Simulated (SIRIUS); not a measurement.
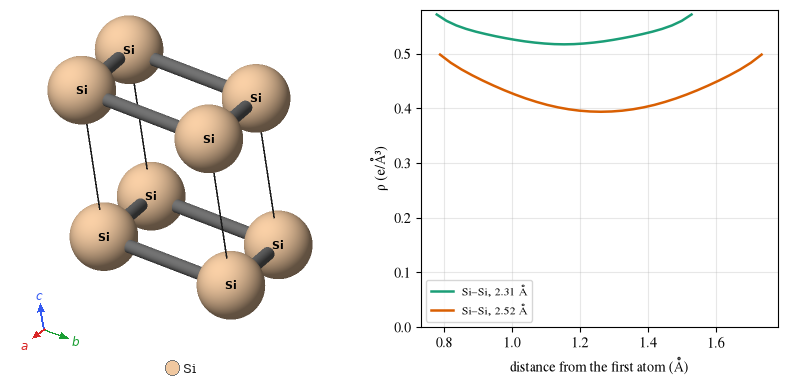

Si. Total electron density along straight lines between neighbouring atoms. The curves leave out the atomic cores. The structure is drawn too.

Space group P-1; a structure from a database of computed crystals, not necessarily the ambient phase.

Method: Kohn-Sham DFT of a periodic cell, PW91, all-electron FP-LAPW in SIRIUS.

The calculation treats all electrons.

What can be read from the curves?

Si–Si (2.31 Å): the density is about 0.52 e/Å³ at the midpoint.
Si–Si (2.52 Å): ρ is about 0.39 e/Å³ halfway.

Timing: the PW91 band structure behind this took 41 s (wall time) on one thread of Arm Neoverse V2. The host was shared with other jobs.
